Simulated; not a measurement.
## Se_N (−1) in a 72-atom cell of GaN (P6_3mc)

One charge state (−1) of a substitutional impurity in GaN (P6_3mc), run in a cell of 72 host atoms with 1 N taken out and 1 Se put in.

Calculated with an electronic-structure code; plane-wave PAW DFT, r2SCAN; relaxation and single points of a defect supercell at fixed charge in a uniform background.

## 1. Starting point

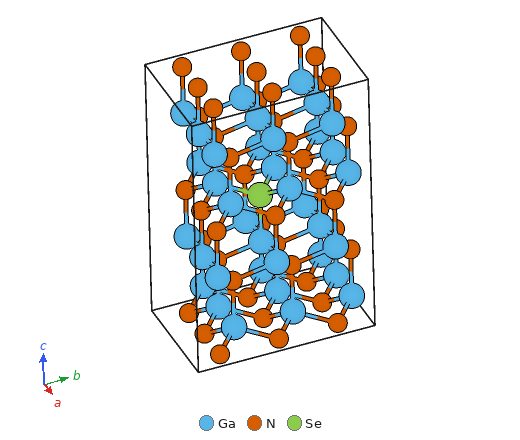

The cell as given, slightly off an axis (gallium blue, nitrogen orange, selenium green). Some periodic images of atoms are drawn too.

The cell holds 72 atoms: 36 Ga, 35 N and 1 Se. Cell: a = 9.550 Å, b = 9.550 Å, c = 10.368 Å, α = 90.0°, β = 90.0°, γ = 120.0°. It derives from GaN (space group P6_3mc). Nearest the centre at fractional (0.556, 0.444, 0.438): Se35 at 0.00 Å, Ga26 at 1.95 Å, Ga58 at 1.95 Å, Ga34 at 1.95 Å, Ga33 at 1.95 Å, N28 at 3.18 Å, N32 at 3.18 Å, N60 at 3.18 Å. The cell carries charge −1.

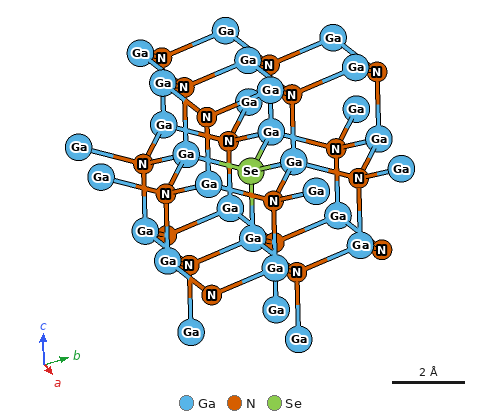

The atoms within 5 Å of the centre.

Structure file:

```xyz
72
Lattice="9.5498 0.0000 0.0000 -4.7749 8.2704 0.0000 0.0000 0.0000 10.3677" Properties=species:S:1:pos:R:3 pbc="T T T"
Ga    1.5916    0.9189    2.5873
Ga    0.0000    1.8379    5.1792
N     1.5916    0.9189    4.5405
N     0.0000    1.8379    1.9486
Ga    1.5916    0.9189    7.7711
Ga    0.0000    1.8379   10.3630
N     1.5916    0.9189    9.7243
N     0.0000    1.8379    7.1324
Ga    0.0000    3.6757    2.5873
Ga   -1.5916    4.5947    5.1792
N     0.0000    3.6757    4.5405
N    -1.5916    4.5947    1.9486
Ga    0.0000    3.6757    7.7711
Ga   -1.5916    4.5947   10.3630
N     0.0000    3.6757    9.7243
N    -1.5916    4.5947    7.1324
Ga   -1.5916    6.4325    2.5873
Ga   -3.1833    7.3515    5.1792
N    -1.5916    6.4325    4.5405
N    -3.1833    7.3515    1.9486
Ga   -1.5916    6.4325    7.7711
Ga   -3.1833    7.3515   10.3630
N    -1.5916    6.4325    9.7243
N    -3.1833    7.3515    7.1324
Ga    4.7749    0.9189    2.5873
Ga    3.1833    1.8379    5.1792
N     4.7749    0.9189    4.5405
N     3.1833    1.8379    1.9486
Ga    4.7749    0.9189    7.7711
Ga    3.1833    1.8379   10.3630
N     4.7749    0.9189    9.7243
N     3.1833    1.8379    7.1324
Ga    3.1833    3.6757    2.5873
Ga    1.5916    4.5947    5.1792
Se    3.1833    3.6757    4.5405
N     1.5916    4.5947    1.9486
Ga    3.1833    3.6757    7.7711
Ga    1.5916    4.5947   10.3630
N     3.1833    3.6757    9.7243
N     1.5916    4.5947    7.1324
Ga    1.5916    6.4325    2.5873
Ga    0.0000    7.3515    5.1792
N     1.5916    6.4325    4.5405
N     0.0000    7.3515    1.9486
Ga    1.5916    6.4325    7.7711
Ga    0.0000    7.3515   10.3630
N     1.5916    6.4325    9.7243
N     0.0000    7.3515    7.1324
Ga    7.9582    0.9189    2.5873
Ga    6.3665    1.8379    5.1792
N     7.9582    0.9189    4.5405
N     6.3665    1.8379    1.9486
Ga    7.9582    0.9189    7.7711
Ga    6.3665    1.8379   10.3630
N     7.9582    0.9189    9.7243
N     6.3665    1.8379    7.1324
Ga    6.3665    3.6757    2.5873
Ga    4.7749    4.5947    5.1792
N     6.3665    3.6757    4.5405
N     4.7749    4.5947    1.9486
Ga    6.3665    3.6757    7.7711
Ga    4.7749    4.5947   10.3630
N     6.3665    3.6757    9.7243
N     4.7749    4.5947    7.1324
Ga    4.7749    6.4325    2.5873
Ga    3.1833    7.3515    5.1792
N     4.7749    6.4325    4.5405
N     3.1833    7.3515    1.9486
Ga    4.7749    6.4325    7.7711
Ga    3.1833    7.3515   10.3630
N     4.7749    6.4325    9.7243
N     3.1833    7.3515    7.1324
```

The host's dielectric constants go in as inputs: (5.83, 5.83, 6.02) for the electrons alone, (10.10, 10.10, 11.19) with the ions, computed on the host (DFPT, PBEsol, on the r2SCAN cell), and a cell off the functional's own equilibrium shifts the ionic part.

The cell's shortest repeat is 9.5 Å.

The run is spin-polarised, with the moment locked to 2 μB.

## 2. Geometry, r2SCAN

Random displacements of about 0.05 Å break the site symmetry at the start, so that the relaxation can reach a distorted minimum if there is one. Forces are taken at one point at (¼, ¼, ¼). The cell holds 1 electron more than the neutral one, with a uniform background that keeps it neutral on the whole. The moment is locked at 2 μB to get this spin state; other moments, where tried, are runs of their own.

The input, qm1_M2.relax/input.yaml:

```yaml
crystal:
  lattice:
    - [3.18327254, 0.0, 0.0]
    - [-1.59163627, 2.75679489, 0.0]
    - [0.0, 0.0, 5.18383161]
  atoms:
    - { symbol: Ga, position: [0.66666667, 0.33333333, 0.49910624] }
    - { symbol: Ga, position: [0.33333333, 0.66666667, 0.99910624] }
    - { symbol: "N", position: [0.66666667, 0.33333333, 0.87589376] }
    - { symbol: "N", position: [0.33333333, 0.66666667, 0.37589376] }
  supercell: [3, 3, 2]
  defects: [{ substitution: { at: 34, symbol: Se } }]
total_charge: -1
basis:
  ecutwfc: 500
  xc_grid: 2
hamiltonian:
  xc: r2scan
  pseudopotentials: { kind: paw, paw: { folder: soft_1 } }
kpoints:
  mp_grid: { grid: [1, 1, 1], shift: [0.25, 0.25, 0.25] }
magnetization:
  spin_polarized: true
  initial_magnetization: 2
  spin_locking: { lock_magnetization: hard }
scf:
  occupations: { method: fixed }
  max_iter: 100
output:
  forces: true
  charged_corrections: { epsilon: [5.83, 5.83, 6.02], static_epsilon: [10.1, 10.1, 11.19] }
relax:
  f_tol: 0.02
  max_steps: 80
  random_displacement: { amplitude: 0.05, seed: 8574 }
checkpoint:
  write: "../qm1_M2.relax.run"
  compress: false
  write_wavefunctions: true
  write_every: 100000
```

Run with:

```console
> dft run input.yaml --threads 8 --pin off --max-ram 15073MiB --backend cpu --events-out ev --progress --plain --runs-dir out
```

Numbers of over 12 decimals in the logs are rounded to 6 here.

The program printed:

```text
[... repeated set-up lines and file paths are left out, and long positions are rounded to six places ...]
Warning: This run holds its total moment fixed (magnetization.spin_locking.lock_magnetization: hard) and mixes its density by anderson or broyden (scf.mixing.algorithm, typed or taken by auto). [...]
Engine: dft, aarch64-unknown-linux-gnu
Pseudopotentials: kind: paw
Pseudopotential: Ga, paw, valence charge 13, recommended cutoff 500 eV (meta_gga), soft_1/Ga.paw
Pseudopotential: N, paw, valence charge 5, recommended cutoff 500 eV (meta_gga), soft_1/N.paw
Pseudopotential: Se, paw, valence charge 16, recommended cutoff 500 eV (meta_gga), soft_1/Se.paw
Functional definition: r2SCAN
  parameter k0 = 0.174
  parameter k1 = 0.065
  parameter a1 = 4.9479
  exchange = r2scan_x(k0 = k0, k1 = k1, a1 = a1)
  correlation = r2scan_c
Crystal: 72 atoms, lattice volume = 818.845 Å³
Basis set: ecut = 500 eV, 20899 PW (Γ), exchange–correlation on 144×144×160 points (8 copies of the dense FFT grid, shifted against one another)
Bands: 403, of which v1, the nominal top of the filled ones, is band 330 counted from 1 (329 counted from 0)
Symmetry: 1 space group operations
k-points: 1
Non-local potential: Ga, projectors of the file, l = 0: 2, l = 1: 2, l = 2: 3, l = 3: 1
Non-local potential: N, projectors of the file, l = 0: 2, l = 1: 2, l = 2: 1
Non-local potential: Se, projectors of the file, l = 0: 2, l = 1: 2, l = 2: 3, l = 3: 1
PAW form: soft (Blöchl's): semilocal exchange-correlation on the pseudo side does not see the compensation charge
PAW frozen core: Ga, regenerated for the run's functional (the file was generated under x = pbe(κ = 0.804, μ = 0.219515), c = pbe(β = 0.066725))
PAW frozen core: N, regenerated for the run's functional (the file was generated under x = pbe(κ = 0.804, μ = 0.219515), c = pbe(β = 0.066725))
PAW frozen core: Se, regenerated for the run's functional (the file was generated under x = pbe(κ = 0.804, μ = 0.219515), c = pbe(β = 0.066725))
PAW one-centre angular grid: Ga, 590 points (default); XC on 160 Gauss nodes
PAW one-centre angular grid: N, 302 points (default); XC on 160 Gauss nodes
PAW one-centre angular grid: Se, 590 points (default); XC on 160 Gauss nodes
Initial density: superposition of atomic densities (chi_scale 0.1, normalization cell, long waves kept (reshape's long-wave potential 0.14 eV rms))
Starting moments: Σ|m| = 2 μB on 72 of 72 sites
Initial wavefunctions: pseudopotential atomic-orbital guess
Functional: x = r2scan, c = r2scan; τ floored in thin density (d = 2e-4 eV/Å³)
SCF iter   1: F=—  HF=-155431.745255 eV  |F-HF|=—  |Δ(HF+E_count)|=         —  Δρ=5.65e-2 (↑5.36e-2 ↓5.65e-2)  dr2=8.49e1  dr2_τ=2.57e0  dr2_m=8.47e-2  M=2.000 μB ∫|m|=2.063 μB  β_m=1.20  ethr=3.10e-3  ⟨swp⟩=5.0  Hψ=2175  notcnv=0  defer=134
preconditioner: auto → Resta (q_TF=auto, 2.632 Å⁻¹)  ε∞=4.4  [insulator: Δε(μ)=0.163 eV  Ē_g=17.820 eV  n_scr=242 (ndim 8)  ℏωp=33.1 eV  f_vac=0.000  ε∞_Penn≈4.4]
spin=Collinear: Resta preconditioning applied to the charge; magnetization (m = ρ↑ − ρ↓) channel mixes plain (no charge-response kernel on spin).
SCF iter   2: F=—  HF=-155418.605778 eV  |F-HF|=—  |Δ(HF+E_count)|=    1.31e1  Δρ=3.52e-2 (↑3.52e-2 ↓3.45e-2)  dr2=2.96e1  dr2_τ=1.29e-1  dr2_m=3.10e-3  M=2.000 μB ∫|m|=2.158 μB  β_m=1.20  ethr=3.10e-3  ⟨swp⟩=2.0  Hψ=1318  notcnv=0  defer=128  κ⁻¹=1.0e0(r=1)
SCF iter   3: F=—  HF=-155416.754649 eV  |F-HF|=—  |Δ(HF+E_count)|=    1.85e0  Δρ=1.69e-2 (↑1.66e-2 ↓1.69e-2)  dr2=4.95e0  dr2_τ=3.00e-2  dr2_m=1.50e-2  M=2.000 μB ∫|m|=2.177 μB  β_m=1.20  ethr=3.10e-3  ⟨swp⟩=2.0  Hψ=908  notcnv=0  defer=134  κ⁻¹=7.9e-2(r=2)
SCF iter   4: F=—  HF=-155416.897820 eV  |F-HF|=—  |Δ(HF+E_count)|=   1.43e-1  Δρ=1.02e-2 (↑1.02e-2 ↓9.89e-3)  dr2=1.95e0  dr2_τ=1.55e-2  dr2_m=3.10e-3  M=2.000 μB ∫|m|=2.159 μB  β_m=1.20  ethr=7.50e-4  ⟨swp⟩=2.0  Hψ=1000  notcnv=0  defer=139  κ⁻¹=1.2e-2(r=3)
SCF iter   5: F=—  HF=-155416.806592 eV  |F-HF|=—  |Δ(HF+E_count)|=   9.12e-2  Δρ=2.40e-3 (↑2.27e-3 ↓2.40e-3)  dr2=1.40e-1  dr2_τ=1.20e-3  dr2_m=6.42e-3  M=2.000 μB ∫|m|=2.180 μB  β_m=1.20  ethr=2.96e-4  ⟨swp⟩=3.0  Hψ=1343  notcnv=0  defer=142  κ⁻¹=1.6e-3(r=4)
SCF iter   6: F=—  HF=-155416.861064 eV  |F-HF|=—  |Δ(HF+E_count)|=   5.45e-2  Δρ=1.72e-3 (↑1.47e-3 ↓1.72e-3)  dr2=5.47e-2  dr2_τ=2.86e-4  dr2_m=6.33e-4  M=2.000 μB ∫|m|=2.161 μB  β_m=1.20  ethr=2.13e-5  ⟨swp⟩=3.0  Hψ=1447  notcnv=0  defer=142  κ⁻¹=6.8e-4(r=5)
SCF iter   7: F=—  HF=-155416.881885 eV  |F-HF|=—  |Δ(HF+E_count)|=   2.08e-2  Δρ=1.09e-3 (↑1.09e-3 ↓9.70e-4)  dr2=1.94e-2  dr2_τ=1.06e-4  dr2_m=2.45e-4  M=2.000 μB ∫|m|=2.158 μB  β_m=1.20  ethr=8.29e-6  ⟨swp⟩=2.5  Hψ=1435  notcnv=0  defer=142  κ⁻¹=2.1e-4(r=6)
SCF iter   8: F=—  HF=-155416.892389 eV  |F-HF|=—  |Δ(HF+E_count)|=   1.05e-2  Δρ=4.85e-4 (↑4.59e-4 ↓4.85e-4)  dr2=4.39e-3  dr2_τ=1.87e-5  dr2_m=4.57e-5  M=2.000 μB ∫|m|=2.160 μB  β_m=1.20  ethr=2.93e-6  ⟨swp⟩=3.0  Hψ=1333  notcnv=0  defer=142  κ⁻¹=4.1e-5(r=7)
SCF iter   9: F=—  HF=-155416.893634 eV  |F-HF|=—  |Δ(HF+E_count)|=   1.25e-3  Δρ=2.57e-4 (↑2.56e-4 ↓2.57e-4)  dr2=1.48e-3  dr2_τ=4.92e-6  dr2_m=9.68e-6  M=2.000 μB ∫|m|=2.159 μB  β_m=1.20  ethr=6.65e-7  ⟨swp⟩=2.0  Hψ=1460  notcnv=0  defer=142  κ⁻¹=1.7e-5(r=8)
SCF iter  10: F=—  HF=-155416.893779 eV  |F-HF|=—  |Δ(HF+E_count)|=   1.45e-4  Δρ=8.02e-5 (↑7.64e-5 ↓8.02e-5)  dr2=1.45e-4  dr2_τ=1.11e-6  dr2_m=1.04e-5  M=2.000 μB ∫|m|=2.159 μB  β_m=1.20  ethr=2.25e-7  ⟨swp⟩=2.0  Hψ=1328  notcnv=0  defer=142  κ⁻¹=6.4e-6(r=8)
SCF iter  11: F=—  HF=-155416.893860 eV  |F-HF|=—  |Δ(HF+E_count)|=   8.03e-5  Δρ=5.42e-5 (↑5.42e-5 ↓4.19e-5)  dr2=6.16e-5  dr2_τ=3.89e-7  dr2_m=3.63e-6  M=2.000 μB ∫|m|=2.158 μB  β_m=1.20  ethr=2.20e-8  ⟨swp⟩=3.0  Hψ=1337  notcnv=0  defer=142  κ⁻¹=1.5e-5(r=8)
SCF iter  12: F=—  HF=-155416.893893 eV  |F-HF|=—  |Δ(HF+E_count)|=   3.31e-5  Δρ=4.19e-5 (↑4.19e-5 ↓3.27e-5)  dr2=4.02e-5  dr2_τ=2.19e-7  dr2_m=1.17e-6  M=2.000 μB ∫|m|=2.158 μB  β_m=1.20  ethr=9.33e-9  ⟨swp⟩=3.0  Hψ=1327  notcnv=0  defer=142  κ⁻¹=1.9e-6(r=8)
SCF iter  13: F=—  HF=-155416.893922 eV  |F-HF|=—  |Δ(HF+E_count)|=   2.93e-5  Δρ=2.13e-5 (↑2.13e-5 ↓2.12e-5)  dr2=8.75e-6  dr2_τ=7.30e-8  dr2_m=1.45e-7  M=2.000 μB ∫|m|=2.158 μB  β_m=1.20  ethr=1.52e-9  ⟨swp⟩=2.0  Hψ=2754  notcnv=0  κ⁻¹=2.5e-5(r=8)
SCF iter  14: F=-155416.893937 eV  HF=-155416.893935 eV  |F-HF|=2.68e-6  |Δ(HF+E_count)|=   1.24e-5  Δρ=1.21e-5 (↑1.21e-5 ↓1.20e-5)  dr2=2.21e-6  dr2_τ=1.79e-8  dr2_m=3.98e-8  M=2.000 μB ∫|m|=2.158 μB  ethr=1.33e-9  ⟨swp⟩=3.0  Hψ=2134  notcnv=0
SCF 1 converged in 14 iterations: F = -155416.893937 eV  dr2 = 2.21e-6
[...]
SCF iter   3: F=—  HF=-155426.810861 eV  |F-HF|=—  |Δ(HF+E_count)|=   3.48e-5  Δρ=8.17e-5 (↑7.58e-5 ↓8.17e-5)  dr2=7.77e-5  dr2_τ=2.37e-7  dr2_m=3.05e-7  M=2.000 μB ∫|m|=2.244 μB  β_m=1.20  ethr=4.12e-8  ⟨swp⟩=2.0  Hψ=1113  notcnv=0  defer=135  κ⁻¹=1.4e-1(r=2)
SCF iter   4: F=—  HF=-155426.811371 eV  |F-HF|=—  |Δ(HF+E_count)|=   5.10e-4  Δρ=1.71e-5 (↑1.71e-5 ↓1.59e-5)  dr2=7.29e-6  dr2_τ=3.47e-8  dr2_m=7.79e-8  M=2.000 μB ∫|m|=2.244 μB  β_m=1.20  ethr=1.18e-8  ⟨swp⟩=2.0  Hψ=1331  notcnv=0  defer=135  κ⁻¹=7.2e-3(r=3)
SCF iter   5: F=—  HF=-155426.811374 eV  |F-HF|=—  |Δ(HF+E_count)|=   3.35e-6  Δρ=1.03e-5 (↑9.94e-6 ↓1.03e-5)  dr2=2.89e-6  dr2_τ=1.19e-8  dr2_m=2.18e-8  M=2.000 μB ∫|m|=2.244 μB  β_m=1.20  ethr=1.11e-9  ⟨swp⟩=2.0  Hψ=1252  notcnv=0  defer=135  κ⁻¹=3.0e-3(r=4)
SCF iter   6: F=—  HF=-155426.811376 eV  |F-HF|=—  |Δ(HF+E_count)|=   1.88e-6  Δρ=5.67e-6 (↑5.59e-6 ↓5.67e-6)  dr2=9.35e-7  dr2_τ=3.59e-9  dr2_m=1.08e-8  M=2.000 μB ∫|m|=2.244 μB  β_m=1.20  ethr=4.38e-10  ⟨swp⟩=2.0  Hψ=1251  notcnv=0  defer=135  κ⁻¹=6.3e-4(r=5)
SCF iter   7: F=—  HF=-155426.811376 eV  |F-HF|=—  |Δ(HF+E_count)|=   2.66e-7  Δρ=3.15e-6 (↑3.15e-6 ↓2.75e-6)  dr2=2.52e-7  dr2_τ=8.96e-10  dr2_m=2.29e-9  M=2.000 μB ∫|m|=2.244 μB  β_m=1.20  ethr=1.42e-10  ⟨swp⟩=2.0  Hψ=1253  notcnv=0  defer=135  κ⁻¹=2.6e-4(r=6)
SCF iter   8: F=-155426.811376 eV  HF=-155426.811376 eV  |F-HF|=3.46e-8  |Δ(HF+E_count)|=   3.52e-8  Δρ=8.76e-7 (↑8.33e-7 ↓8.76e-7)  dr2=2.21e-8  dr2_τ=1.06e-10  dr2_m=2.63e-10  M=2.000 μB ∫|m|=2.244 μB  ethr=1.52e-11  ⟨swp⟩=3.0  Hψ=2134  notcnv=0
SCF 9 converged in 8 iterations: F = -155426.811376 eV  dr2 = 2.21e-8
relax step   9: F+E_penalty+E_count = -155426.81137620 eV  Δ(F+E_penalty+E_count) = -4.959e-4 eV  max|allowed force component| = 1.109e-2 eV/Å  Δτ_max = 0.0052 Å  (8 SCF iters, accepted)
NSCF: frozen V_eff on 1 k-points
the band table was solved once a step of the walk had ended and its energy, with any forces and stress, was formed, with the checks that follow a solve (3021 applications of the Hamiltonian). They found nothing against the state; [...]
iter 1 solved again at ethr=3.36e-12 eV; its pass at ethr=3.10e-3 eV (dr2=2.21e-8 eV) is discarded
SCF iter   1: F=—  HF=-155426.811376 eV  |F-HF|=—  |Δ(HF+E_count)|=         —  Δρ=8.76e-7 (↑8.33e-7 ↓8.76e-7)  dr2=2.21e-8  dr2_τ=1.06e-10  dr2_m=2.63e-10  M=2.000 μB ∫|m|=2.244 μB  β_m=1.20  ethr=3.36e-12  ⟨swp⟩=2.0  Hψ=2715  notcnv=0
SCF iter   2: F=-155426.811376 eV  HF=-155426.811376 eV  |F-HF|=2.09e-8  |Δ(HF+E_count)|=   2.13e-8  Δρ=6.07e-7 (↑6.01e-7 ↓6.07e-7)  dr2=1.17e-8  dr2_τ=4.49e-11  dr2_m=2.50e-11  M=2.000 μB ∫|m|=2.244 μB  ethr=3.35e-12  ⟨swp⟩=2.5  Hψ=1476  notcnv=0
SCF 10 converged in 2 iterations: F = -155426.811376 eV  dr2 = 1.17e-8
NSCF: frozen V_eff on 1 k-points
the band table was solved once a step of the walk had ended and its energy, with any forces and stress, was formed, with the checks that follow a solve (2251 applications of the Hamiltonian). They found nothing against the state; [...]
SCF converged after 2 iterations
Stability not checked: this state was not tested for a lower state beside it, because the mixer in use, unlike msr1, does not test its closes by its own steps (another_mixer; see scf.mixing.algorithm and scf.lower_state_search)
Magnetization: 2.0000 μB (331.0000 up, 329.0000 down)
Absolute magnetization: 2.2386 μB (∫|ρ↑−ρ↓|, with the PAW one-centre terms)
Spin contamination: 0.0076 ħ² per cell (⟨S²⟩ above its minimum at these occupations)
Per-site moments (μB) at R_I (Å): [(0.00307375, 0.792002), (0.00327201, 0.789989), (0.069406, 0.789989), [... 69 left out ...]
Free energy (F): -155426.811376 eV
Harris-Foulkes:  -155426.811376 eV  (|F-HF|=2.09e-8)
Internal energy: -155426.811376 eV  (E = F + TS)
E sigma→0 (E₀):  -155426.811376 eV
Fermi energy:    13.076059 (↑ 13.076059, ↓ 9.545417) eV
--- Per-component energies (eV) ---
  E_band       = -755.388023
  E_kinetic    = 8686.375841
  E_local      = -52823.824869  (includes V_loc(G=0)·N_el)
  E_nonlocal   = -2298.452513
  E_hartree    = 33467.967515
  E_xc         = -4217.546935
  E_vxc        = -5090.195843  (∫ρ·V_xc dr)
  E_paw        = -79097.043288  (= ΣΔE_a)
  E_vpaw       = -16441.958026  (= ΣTr[D̂ρ^β])
  E_aug_tail   = 0.000977  (compensation charges beyond the density's cutoff)
  E_vtau       = 276.732471  (kinetic-family band-sum trace: ∫τ·v_τ [+ j·A + Jᵃ·Aᵃ] dr)
  E_ewald      = -59117.978224
  E_core_change = -26.309880  (= ΣΔE_core)
  E_smearing   = -0.000000  (= −TS)
  E_closure    = -0.000000  (closes the sum)
  E_deformation_potential = -18.352694  (in the stress; not in F)
  Σ components = -155426.811376   (vs F -155426.811376, Δ=0.00e0)
--- Forces (eV/Å), atoms counted from 1 ---
  atom   1  Ga    -0.00293427    -0.00060289     0.00102027
  atom   2  Ga    -0.00116211     0.00087892     0.00172731
  [... 23 atoms left out ...]
  atom  26  Ga    -0.00265793     0.00137110     0.00266697
  [... 1 atom left out ...]
  atom  28  N     -0.00058035    -0.00289586    -0.00616190
  [... 3 atoms left out ...]
  atom  32  N      0.00159790    -0.00583044    -0.01104752
  atom  33  Ga    -0.00293387     0.00030218     0.00624412
  atom  34  Ga    -0.00598966    -0.00008094     0.00621593
  atom  35  Se    -0.00391195     0.00180795     0.00561005
  atom  36  N     -0.00366935     0.00087841    -0.00208326
  [... 21 atoms left out ...]
  atom  58  Ga     0.00414695     0.00287403     0.00446455
  [... 1 atom left out ...]
  atom  60  N      0.00385251     0.00067881    -0.00806916
  [... 3 atoms left out ...]
  atom  64  N      0.00250700    -0.00040725    -0.00739074
  [... 8 atoms left out ...]
  max |Σ_I F_I| component: 2.72e-3 eV/Å
--- Charged-cell corrections in eV (Makov–Payne, q = -1.000 e, ε = [10.100, 10.100, 11.190]) ---
  F (periodic)     = -155426.811376  (uncorrected; the corrections below are reported, never added to it)
  E_corr1          = +0.209877  (monopole, q²α_M/2ε̄L, of the cell on which ε is isotropic)
  F Makov-Payne    = -155426.601499  (F + E_corr1; no measured alignment; for a localised charge, not one spread in a band: unchecked)
  no potential alignment in this run, which stands beside a crystal: run the host's input off dft write-host-input, and read the two finished runs by dft place-levels (neither reads a slab, a wire or a sheet, whose cell leaves a vacuum)
--- Band table (eV) ---
  k-point 0 ↑: bands = ["-37.6007", "-37.5948", "-37.5792", "-37.5740", [... 395 left out ...] "18.9699", "19.0567", "19.1390", "19.2388"]
  k-point 0 ↓: bands = ["-37.6020", "-37.5959", "-37.5810", "-37.5759", [... 395 left out ...] "19.0234", "19.1013", "19.1958", "19.2806"]
--- Relaxed structure (9 steps of the walk, 8 accepted, 0 SCFs on fresh bases) ---
  F+E_penalty+E_count = -155426.81137620 eV   max|allowed force component| = 1.109e-2 eV/Å
  atoms:
    - { symbol: Ga, position: [0.222327, 0.111657, 0.247780] }
    - { symbol: Ga, position: [0.111423, 0.223740, 0.498687] }
    [... 23 atoms left out ...]
    - { symbol: Ga, position: [0.413480, 0.160607, 0.517033] }
    [... 1 atom left out ...]
    - { symbol: N, position: [0.442926, 0.218159, 0.180580] }
    [... 3 atoms left out ...]
    - { symbol: N, position: [0.444026, 0.222762, 0.700561] }
    - { symbol: Ga, position: [0.557380, 0.444606, 0.219929] }
    - { symbol: Ga, position: [0.430379, 0.571599, 0.508994] }
    - { symbol: Se, position: [0.563770, 0.437488, 0.444250] }
    - { symbol: N, position: [0.443606, 0.558608, 0.184631] }
    [... 21 atoms left out ...]
    - { symbol: Ga, position: [0.840280, 0.588126, 0.516557] }
    [... 1 atom left out ...]
    - { symbol: N, position: [0.783837, 0.559210, 0.180627] }
    [... 3 atoms left out ...]
    - { symbol: N, position: [0.779623, 0.558273, 0.700137] }
    [... 8 atoms left out ...]
```

Wall time 5.5 min (8 threads of Arm Neoverse V2, shared host); peak memory 5.1 GiB.

(Part 1 of 2 ends here.)

[Logs are printed without paths, hosts, clocks, repeated set-up lines and the standing remarks that a program may print on its own settings, such as how far it seeks lower states.]

[Hosts, paths, dates, database ids (printed as entryN), source tags and the programs' standing remarks are cut or masked in the printed files.]

[A defect's name tells the site on which it was built; relaxed atoms can leave that site.]

[For some hosts the program warned that the k-mesh of the response run may be too coarse for force constants and the static dielectric constant; such warnings are not shown here.]
